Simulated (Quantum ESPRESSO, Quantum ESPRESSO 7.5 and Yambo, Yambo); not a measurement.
# WSe2 (P6_3/mmc): G0W0 on several meshes in Yambo

Aim: the GW shift of WSe2 (P6_3/mmc) against the k mesh.

Method: PBE and many-body steps on it, plane waves, in Quantum ESPRESSO 7.5 and Yambo 5.3.0.

The database entry behind the starting cell differs from later determinations by our own check (a about 0.2 % long), so it need not match the best structure at ambient conditions.

## Step 1: The structure

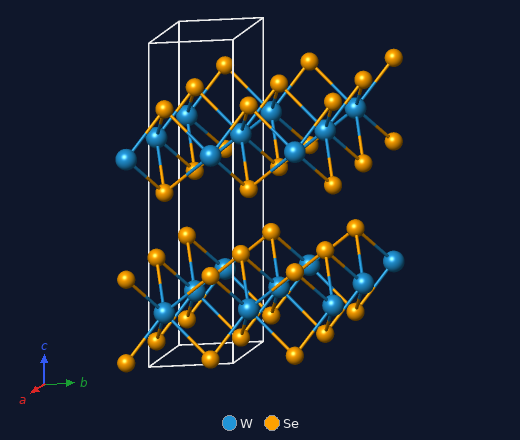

The starting structure, seen slightly off an axis (tungsten blue, selenium orange). 3×3×1 cells are drawn.

Coordinates:

```cif
data_structure
_symmetry_space_group_name_H-M 'P6_3/mmc'
_symmetry_Int_Tables_number 194
_cell_length_a 3.2900
_cell_length_b 3.2900
_cell_length_c 12.9700
_cell_angle_alpha 90.000
_cell_angle_beta 90.000
_cell_angle_gamma 120.000
_cell_volume 121.58
loop_
_atom_site_label
_atom_site_type_symbol
_atom_site_symmetry_multiplicity
_atom_site_Wyckoff_symbol
_atom_site_fract_x
_atom_site_fract_y
_atom_site_fract_z
_atom_site_occupancy
W1 W 2 c 0.33333 0.66667 0.25000 1
Se1 Se 4 f 0.33333 0.66667 0.62100 1
```

The cell and positions come from the Crystallography Open Database and are kept as given unless a step says otherwise. Spin-orbit coupling is left out unless a step names it.

## Step 2: Empty states on the mesh, 3×3×1 mesh, 121 bands

This step: Quantum ESPRESSO 7.5; DFT, PBE, plane waves, norm-conserving pseudopotentials.

The sums over transitions need many empty states on a uniform mesh; this step solves for them.

The input, pw.in:

```
&control
  calculation = 'nscf'
  prefix = 'x'
  outdir = 'o'
  pseudo_dir = 'pseudo'
/
&system
  ibrav = 0
  nat = 6
  ntyp = 2
  ecutwfc = 104.0
  nbnd = 121
  force_symmorphic = .true.
/
&electrons
  conv_thr = 1e-9
  electron_maxstep = 80
  diago_full_acc = .true.
  diago_thr_init = 5e-6
/
ATOMIC_SPECIES
  W 183.84 W.upf
  Se 78.971 Se.upf
CELL_PARAMETERS angstrom
  3.2900000000 -0.0000000000 0.0000000000
  -1.6450000000 2.8492235785 0.0000000000
  0.0000000000 0.0000000000 12.9700000000
ATOMIC_POSITIONS crystal
  W 0.3333333333 0.6666666667 0.2500000000
  W 0.6666666667 0.3333333333 0.7500000000
  Se 0.3333333333 0.6666666667 0.6210000000
  Se 0.6666666667 0.3333333333 0.1210000000
  Se 0.3333333333 0.6666666667 0.8790000000
  Se 0.6666666667 0.3333333333 0.3790000000
K_POINTS automatic
  3 3 1 0 0 0
```

Command:

```console
$ OMP_NUM_THREADS=1 mpirun -n 8 pw.x -nk 4 -in pw.in > pw.out
```

Log:

```text
Program PWSCF v.7.5 starts

     This program is part of the open-source Quantum ESPRESSO suite
     for quantum simulation of materials; please cite
         "P. Giannozzi et al., J. Phys.:Condens. Matter 21 395502 (2009);
         "P. Giannozzi et al., J. Phys.:Condens. Matter 29 465901 (2017);
         "P. Giannozzi et al., J. Chem. Phys. 152 154105 (2020);
     in publications or presentations arising from this work. More details at

     Atomic positions and unit cell read from directory:
     o/x.save/

     Message from routine setup:
[...]
-194.2348-194.2348-194.2347-194.2347-133.7324-133.7324-133.7324-133.7324
  -133.7323-133.7323-133.7323-133.7323-133.6925-133.6925-133.6925-133.6925
[...]
19.7671  21.1556  23.4343  23.4343  24.1233  24.2434  24.2434  25.3350
     [... 4 further rows ...]
    40.5163  40.5163  40.9680  41.0689  41.0689  41.4399  41.4399  42.1334
    42.5119

     highest occupied, lowest unoccupied level (ev):    13.9730   15.3033

     XML data file, pseudopotentials, collected wavefunctions

=------------------------------------------------------------------------------=
   JOB DONE.
=------------------------------------------------------------------------------=
```

Elapsed: 9.3 s, on 8 MPI ranks of Arm Neoverse V2, shared host; peak memory 0.97 GiB; 73 s of CPU time.

This step gave:

* gap: 1.330 eV
* k of the valence top: 0, 0, 0
* k of the conduction bottom: 0.3333, 0.3333, 0
* least direct gap: 1.524 eV
* k points computed: 3
* lowest point of the top converged band, above the valence top: 28.07 eV

On this mesh the gap is 1.330 eV.

The density comes from a self-consistent run that is not shown.

## Step 3: Conversion and set-up

This step: Yambo 5.3.0; conversion and set-up on PBE, plane waves, norm-conserving pseudopotentials.

The states are converted to the many-body program's format and the q mesh is built.

Command:

```console
$ (cd o/x.save; p2y > p2y.log; mv SAVE ../..); yambo > setup.log
```

Log:

```text
 Yambo, version 5.3.0

 [02] CORE Variables Setup
 =========================

  [02.01] Unit cells
  ==================

  Cell kind             :  HCP
  Atoms in the cell     :  W  Se
  number of W  atoms    :  2
  number of Se atoms    :   4

  List of atomic masses
  Mass of W     :  183.8400
  Mass of Se    :  78.97100

  List of atomic coordinates    : [cc]
  W1       : -0.31086E-09   3.5895       6.1274      order 1
  W2       :   3.10860   1.79475  18.38231  order 2
  Se1       : -0.31086E-09   3.5895       15.221      order 3
[...]
0.000000  0.000000  0.000000  0.000000  0.000000  0.000000  0.000000  0.000000
   0.000000

 [03] Transferred momenta grid and indexing
 ==========================================

 IBZ Q-points                                      :  3
 BZ  Q-points                                      :   9

 K/Q-points units:
 rlu = crystal or reduced units; cc = cartesian coordinates; iku = interal k-units

 Q [1]          [rlu]:  0.000000  0.000000  0.000000
 Q [2]          [rlu]: -0.24284E-17  0.33333       0.0000
 Q [3]          [rlu]:  0.333333  0.333333  0.000000

  [03.01] X indexes
  =================

   [03.01.01] Sigma indexes
   ========================

 [06] Game Over & Game summary
```

## Step 4: 3×3×1

G0W0 replaces the xc potential by the self-energy, built once from these orbitals. Only a window of levels is corrected, while the sums run over the empty bands that the input names.

This step: G0W0 on PBE, plane waves, norm-conserving pseudopotentials.

The input, gw13.in:

```
HF_and_locXC
gw0
dyson
ppa
em1d
rim_cut
RandQpts= 1000000
RandGvec= 1 RL
EXXRLvcs= 104 Ry
VXCRLvcs= 416 Ry
Chimod= "HARTREE"
% BndsRnXp
 1 | 121 |
%
NGsBlkXp= 6.5 Ry
% LongDrXp
 1 | 1 | 1 |
%
% GbndRnge
 1 | 121 |
%
DysSolver= "n"
ExtendOut
PPAPntXp= 27.21138 eV
% QPkrange
 1 | 1 | 61 | 64 |
 3 | 3 | 61 | 64 |
%
```

Command:

```console
$ OMP_NUM_THREADS=2 mpirun -n 4 yambo -F gw13.in -J gw13 -C gw13 > gw13.log
```

Log:

```text
 Yambo, version 5.3.0

 [02] CORE Variables Setup
 =========================

  [... cell, symmetries and grids as in the set-up ...]

  [02.05] Energies & Occupations
  ==============================

  [X] === General ===
  [X] Electronic Temperature                        :  0.000000  0.000000 [eV K]
  [X] Bosonic    Temperature                        :  0.000000  0.000000 [eV K]
  [X] Finite Temperature mode                       : no
  [X] El. density                                   :  0.10199E+25 [cm-3]
  [X] Fermi Level                                   :  13.97297 [eV]

  [X] === Gaps and Widths ===
  [X] Conduction Band Min                           :  1.330363 [eV]
  [X] Valence Band Max                              :  0.000000 [eV]
  [X] Filled Bands                                  :   62
  [X] Empty Bands                                   :   63  121
  [X] Direct Gap                                    :  1.523861 [eV]
  [X] Direct Gap localized at k                     :  3
  [X] Indirect Gap                                  :  1.330363 [eV]
  [X] Indirect Gap between kpts                     :  1  3
  [X] Last valence band width                       :  1.440995 [eV]
  [X] 1st conduction band width                     :  1.310568 [eV]

 [03] Transferred momenta grid and indexing
 ==========================================

 IBZ Q-points                                      :  3
 BZ  Q-points                                      :   9

 K/Q-points units:
 rlu = crystal or reduced units; cc = cartesian coordinates; iku = interal k-units

 Q [1]          [rlu]:  0.000000  0.000000  0.000000
 Q [2]          [rlu]: -0.24284E-17  0.33333       0.0000
 Q [3]          [rlu]:  0.333333  0.333333  0.000000

 [04] Coloumb potential Random Integration (RIM)
 ===============================================

  [04.01] RIM initialization
  ==========================

  * Diagonal components only detected *

  8 x (sBL volume)        :  0.268737 [a.u.]
  sBZ random points       :  1000000
  Points outside the sBZ  :   7993074
  RL volume               :  0.302330 [a.u.]
  Integrated volume       :  0.302592 [a.u.]

  [04.02] RIM integrals
  =====================

  Gamma point sphere radius             :  0.117056 [a.u.]
  Points outside the sphere             :   799766
  [Int_sBZ(q=0) 1/q^2]*(Vol_sBZ)^(-1/3) =:  7.607998
                                 should be <:  7.795600

  Summary of Coulomb integrals for non-metallic bands |Q|[au] RIM/Bare

  Q [1] 0.100000E-4 0.975935 * Q [2] 0.388985 1.109779
  Q [3] 0.673742 1.036777

 [05] Dipoles
 ============

  [05.01] Setup: observables and procedures
  =========================================

  [WARNING] [x,Vnl] slows the Dipoles computation. To neglect it rename the ns.kb_pp file

 [06] Dynamic Dielectric Matrix (PPA)
 ====================================

 [WR./gw13//ndb.pp]--------------------------------------------------------------
  Brillouin Zone Q/K grids (IBZ/BZ)                :   3   9   3   9
  RL vectors                                       :  17593 [WF]
  Coulomb cutoff potential                         : none
  Electronic Temperature                           :  0.000000 [K]
  Bosonic    Temperature                           :  0.000000 [K]
  PPA    diel. fun.  energies                      : Perdew, Burke & Ernzerhof(X)+Perdew, Burke & Ernzerhof(C)
  wavefunctions                                    : Perdew, Burke & Ernzerhof(X)+Perdew, Burke & Ernzerhof(C)
  Global Gauge                                     : length
  X matrix size                                    :  229
  X band range                                     :    1  121
  X e/h energy range                               : -1.000000 -1.000000 [eV]
  X Time ordering                                  : R
  X Hxc Kernel                                     : HARTREE
  X Drude frequency                                :  0.000000  0.000000
  X poles                                          :  100.0000 [o/o]
  RL vectors in the sum                            :  17593
  [r,Vnl] included                                 : yes
  Field direction                                  :  0.577350E-5  0.577350E-5  0.577350E-5
  BZ energy Double Grid                            : no
  BZ energy DbGd points                            : 0
  BZ Q point size factor                           : -1.000000
  X Optical Averaged directions                    : none

 [07] Local Exchange-Correlation + Non-Local Fock
 ================================================

 [VXC] Plane waves :  117381
 [EXS] Plane waves :  14629

 QP @ state[ 1 ] K range:  1  1
 QP @ state[ 1 ] b range:   61   64
 QP @ state[ 2 ] K range:  3  3
 QP @ state[ 2 ] b range:   61   64

 [xc] Functional : Perdew, Burke & Ernzerhof(X)+Perdew, Burke & Ernzerhof(C)
 [xc] LIBXC used to calculate xc functional
  PP Number of Atomic Species                      :  2
  NLCC RL compoments                               :  117381
  PP Number of Atomic Species                      :  2
  NLCC RL compoments                               :  117381

 [xc] E_xc :  -116.4341 [Ha]
      E_xc :  -232.8681 [Ry]

  Local XC kind (lXC) : Perdew, Burke & Ernzerhof(X)+Perdew, Burke & Ernzerhof(C)
  Non-Local XC kind (nlXC) : Hartree-Fock

  Corrections @ K [1] :  [eV]
 <61|nlXC|61> = -17.02108  0.27383E-18 <61|lXC|61> = -14.82644 -0.26349E-23
 <62|nlXC|62> = -16.29343 -0.16610E-17 <62|lXC|62> = -16.04557 -0.37763E-15
 <63|nlXC|63> = -11.36845  0.57848E-17 <63|lXC|63> = -15.99429  0.37763E-15
 <64|nlXC|64> = -11.36988  0.59588E-17 <64|lXC|64> = -15.99427 -0.18882E-15

  Corrections @ K [3] :  [eV]
 <61|nlXC|61> = -15.69451 -0.10393E-17 <61|lXC|61> = -14.95296  0.47204E-16
 <62|nlXC|62> = -16.21962 -0.16405E-17 <62|lXC|62> = -15.59420  0.35403E-16
 <63|nlXC|63> = -11.27427  0.53262E-17 <63|lXC|63> = -16.26037 -0.56645E-15
 <64|nlXC|64> = -11.27436 -0.46114E-17 <64|lXC|64> = -16.26037  0.47204E-16

  [07.01] Hartree-Fock occupations report
  =======================================

  [Hartree-Fock] === General ===
  [Hartree-Fock] Electronic Temperature             :  0.000000  0.000000 [eV K]
  [Hartree-Fock] Bosonic    Temperature             :  0.000000  0.000000 [eV K]
  [Hartree-Fock] Finite Temperature mode            : no
  [Hartree-Fock] El. density                        :  0.10199E+25 [cm-3]
  [Hartree-Fock] Fermi Level                        :  13.97297 [eV]

  [Hartree-Fock] === Gaps and Widths ===
  [Hartree-Fock] Conduction Band Min                :  1.555582 [eV]
  [Hartree-Fock] Valence Band Max                   : -0.247860 [eV]
  [Hartree-Fock] Filled Bands                       :   62
  [Hartree-Fock] Empty Bands                        :   63  121
  [Hartree-Fock] Direct Gap                         :  2.996577 [eV]
  [Hartree-Fock] Direct Gap localized at k          :  2
  [Hartree-Fock] Indirect Gap                       :  1.803442 [eV]
  [Hartree-Fock] Indirect Gap between kpts          :  1  2
  [Hartree-Fock] Last valence band width            :  1.193135 [eV]
  [Hartree-Fock] 1st conduction band width          :  5.711188 [eV]

 [08] Dyson equation: Newton solver
 ==================================

  [08.01] G0W0 (W PPA)
  ====================

  [  GW  ] Bands range     :    1  121
  [GW/PPA] G damping       :  0.100000 [eV]

  QP @ state[ 1 ] K range:  1  1
  QP @ state[ 1 ] b range:   61   64
  QP @ state[ 2 ] K range:  3  3
  QP @ state[ 2 ] b range:   61   64

   Sc/G bands                                       :    1  121
   Sc/G damping                                     :  0.100000 ev
   Sc bands terminator                              : no
   Sx RL components                                 :  14629

   QP @ state[ 1 ] K range                          :  1  1
   QP @ state[ 1 ] b range                          :   61   64
   QP @ state[ 2 ] K range                          :  3  3
   QP @ state[ 2 ] b range                          :   61   64
   GF energies kind                                 : Perdew, Burke & Ernzerhof(X)+Perdew, Burke & Ernzerhof(C)
   GF WF`s kind                                     : Perdew, Burke & Ernzerhof(X)+Perdew, Burke & Ernzerhof(C)
   Xs energies kind                                 : Perdew, Burke & Ernzerhof(X)+Perdew, Burke & Ernzerhof(C)
   Xs WF`s kind                                     : Perdew, Burke & Ernzerhof(X)+Perdew, Burke & Ernzerhof(C)

 [11] Game Over & Game summary
```

Numbers from this step:

| Quantity | Value |
| --- | --- |
| G0W0 gap on the points computed | 1.900 eV |
| starting gap on the mesh | 1.330 eV |
| k of the valence top | 0, 0, 0 |
| k of the conduction bottom | 0.3333, 0.3333, 0 |
| least direct G0W0 gap on the computed points | 2.156 eV |
| Z at the valence top | 0.7965 |
| Z at the conduction bottom | 0.7913 |

The gap on the mesh goes from 1.33 eV to 1.90 eV, a correction of +0.57 eV.

## Step 5: Empty states on the mesh, 6×6×2 mesh, 121 bands

This step: Quantum ESPRESSO 7.5; DFT, PBE, plane waves, norm-conserving pseudopotentials.

pw.in, as its differences from that of step 2:

```diff
@@ -35,2 +35,2 @@
 K_POINTS automatic
-  3 3 1 0 0 0
+  6 6 2 0 0 0
```

Command:

```console
$ OMP_NUM_THREADS=1 mpirun -n 8 pw.x -nk 4 -in pw.in > pw.out
```

Log:

```text
[banner, memory and clock lines left out]
Program PWSCF v.7.5 starts

     Atomic positions and unit cell read from directory:
     o/x.save/

     Message from routine setup:
     using ibrav=0 with symmetry is DISCOURAGED, use correct ibrav instead

     bravais-lattice index     =            0
     lattice parameter (alat)  =       6.2172  a.u.
     unit-cell volume          =     820.4630 (a.u.)^3
     number of atoms/cell      =            6
     number of atomic types    =            2
     number of electrons       =       124.00
[...]
42.3557

          k = 0.0000 0.1925 0.0000 ( 14661 PWs)   bands (ev):

  -194.2348-194.2348-194.2347-194.2347-133.7324-133.7324-133.7324-133.7323
  -133.7323-133.7323-133.7323-133.7323-133.6925-133.6925-133.6925-133.6925
[...]
22.3426  22.7907  22.8077  23.2073  23.5127  24.0172  24.4959  25.1173
     [... 4 further rows ...]
    38.8484  39.7800  39.8191  40.0310  40.4615  41.2001  41.8576  42.7070
    43.0446

          k = 0.0000 0.1925-0.1268 ( 14660 PWs)   bands (ev):

     [... further k-points ...]

     highest occupied, lowest unoccupied level (ev):    13.9730   14.9521

     XML data file, pseudopotentials, collected wavefunctions
```

Wall time 33 s (8 MPI ranks); peak memory 1.1 GiB.

Numbers from this step:

- gap: 0.9791 eV
- k of the valence top: 0, 0, 0
- k of the conduction bottom: 0.1667, 0.1667, 0
- least direct gap: 1.524 eV
- k points computed: 14
- lowest point of the top converged band, above the valence top: 28.04 eV

On this mesh the gap is 0.979 eV.

[end of part 1 of 2]

[Paths, hosts, dates, memory and timing lines, banners, echoed tables and standing remarks are left out of the program output.]

[Logs are printed without paths, hosts, clocks, repeated set-up lines and the standing remarks that a program may print on its own settings, such as how far it seeks lower states.]

[Runs of the session that timed out or met a known fault of the program may be left out.]

[Hosts, paths, dates, database ids (printed as entryN), source tags and the programs' standing remarks are cut or masked in the printed files.]
